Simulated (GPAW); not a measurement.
# GaN with and without local fields

GaN in the cubic space group F4̄3m; a = 4.507 Å. The response was computed with LDA in GPAW, in the random-phase approximation with local fields, on a mesh of 28 × 28 × 28 k-points, with Lorentzian lines of 0.20 eV full width, widened afterwards by a Gaussian of 0.21 eV to dampen the ripples of the k-mesh.

An outer field makes the electrons answer unevenly within the cell, and that unevenness acts back on them. Leaving it out gives the dashed curve.

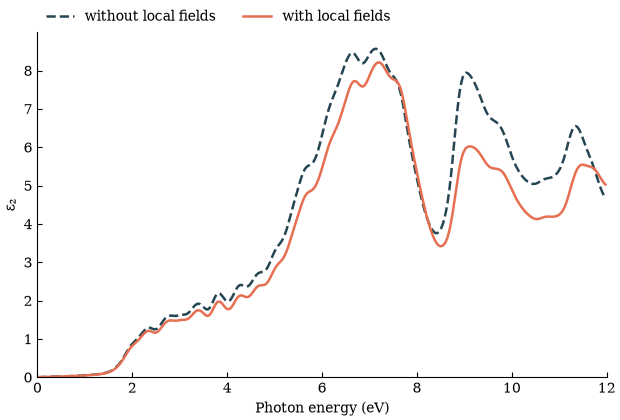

Local fields take the electrons' dielectric constant ε∞ from 6.10 to 5.69, a change of −6.8 %. Over the range shown they shrink the area under ε₂ by 12 %. The tallest peak of ε₂ stays near 7.2 eV while its height goes from 8.57 to 8.21.

Small bumps, above all near the onset, can be left over from the k-mesh. The attraction between electron and hole is left out; it would move strength to lower energies. Since LDA tends to underestimate gaps, a measured spectrum probably starts at higher energy, and what the run absorbs below the true gap is an error of the functional.

Measured cost of this study's runs, whether or not they are used above (GPAW, LDA, GaN, 2 atoms, cutoff 450 eV), all on 1 thread of Arm Neoverse V1, shared host:

| run | k-mesh | local-field cutoff | wall time |
| --- | --- | --- | --- |
| SCF | 9×9×9 | – | 3.6 s |
| states at fixed density | 28×28×28 | – | 81 s |
| dielectric function | 28×28×28 | 100 eV | 15 s |

Each time is that of one step. Some steps read the files of earlier runs, which need not all be listed here.
